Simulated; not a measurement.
# Where the states of GeSe lie

GeSe in the orthorhombic space group Pnma; a = 10.790 Å, b = 3.820 Å and c = 4.380 Å. Computed with PBEsol (a plane-wave cutoff of 420 eV and 4 × 8 × 6 k-points); the density of states was taken on 4 × 10 × 10 k-points. The curves are smoothed (Gaussian, σ = 0.1 eV). Zero is the top of the valence band.

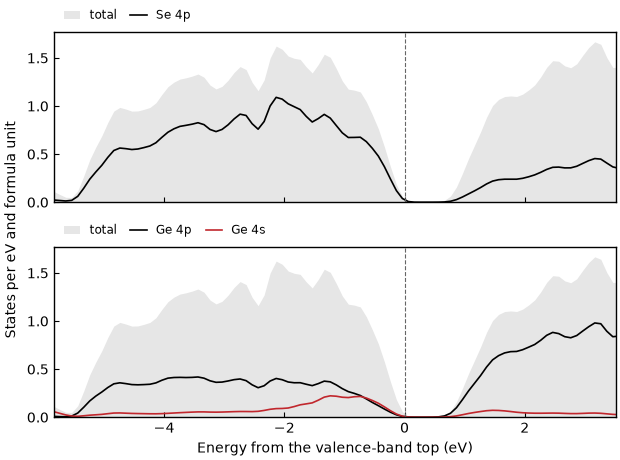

The uppermost 1 eV of the filled states is mainly Se 4p (60 %) with Ge 4s (19 %) and Ge 4p (18 %). A gap of 0.6 eV follows; the lowest empty states (up to 1.5 eV above the edge) are mainly Ge 4p (61 %) with Se 4p (21 %). The tallest filled peak in the plot stands near −2.1 eV and is mostly Se 4p (67 %) with Ge 4p (25 %).

PBEsol as a rule gives too small a gap.

Cost of the run (SCF, fields at the nuclei and DOS, PBEsol, GeSe, 8 atoms, k-mesh 4×8×6, cutoff 420 eV, dense mesh 4×10×10): 18 s of wall time on 4 threads of Intel Xeon Platinum 8488C (Sapphire Rapids), shared host.
